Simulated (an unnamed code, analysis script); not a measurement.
# Does FeGe₂ want to be a ferromagnet?

FeGe₂, tetragonal, space group I4/mcm (No. 140); a = 5.919 Å and c = 4.903 Å. The total spin moment was held at a series of values (the cell holds 6 atoms), computed with PBEsol in the unnamed code (a plane-wave cutoff of 420 eV and 10 × 10 × 10 k-points). The second plot shows the slope dE/dM, which is the magnetic field needed to hold each moment. Energies count from the state without a moment.

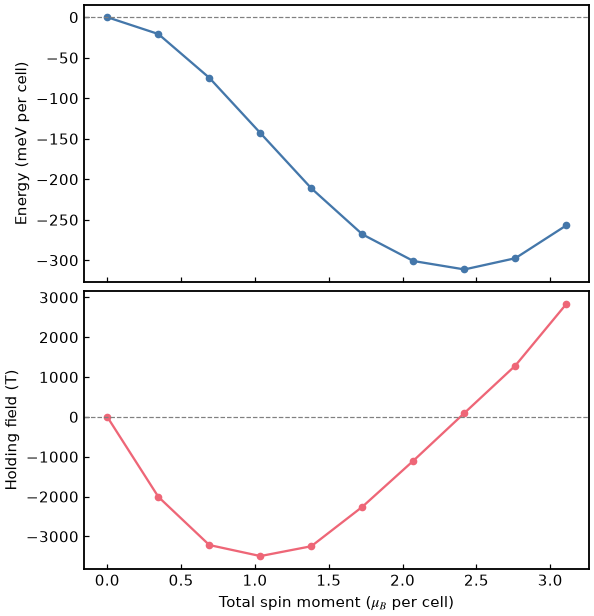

The curve falls from the start: without spin the crystal is unstable towards a moment, as by Stoner's criterion. A run with a free moment settles at 2.39 μB per cell, where the slope vanishes. The lowest point of the curve is 311 meV below the state without spin. Holding 3.11 μB would take about 2800 T. Only uniform moments are compared here, while the real crystal is an antiferromagnet below about 289 K (arXiv:2108.06882). The cell is a computed one from the Materials Project, not a measured one.

Measured cost of this study's runs, whether or not they are used above (unnamed code, FeGe2, 6 atoms, k-mesh 10×10×10, cutoff 420 eV), on shared hosts:

| run | level | hardware | runs | wall time |
| --- | --- | --- | --- | --- |
| SCF, from a saved state | PBEsol, spin-polarised | 2 threads of Arm Neoverse V1 | 1 | 22 s |
| SCF | PBEsol | 1 thread of Arm Neoverse V1 | 2 | 36 to 37 s each |
| SCF | PBEsol, spin-polarised | 1 thread of Arm Neoverse V1 | 13 | 81 s to 2.3 min each |

Each time is that of one step. Some steps read the files of earlier runs, which need not all be listed here.
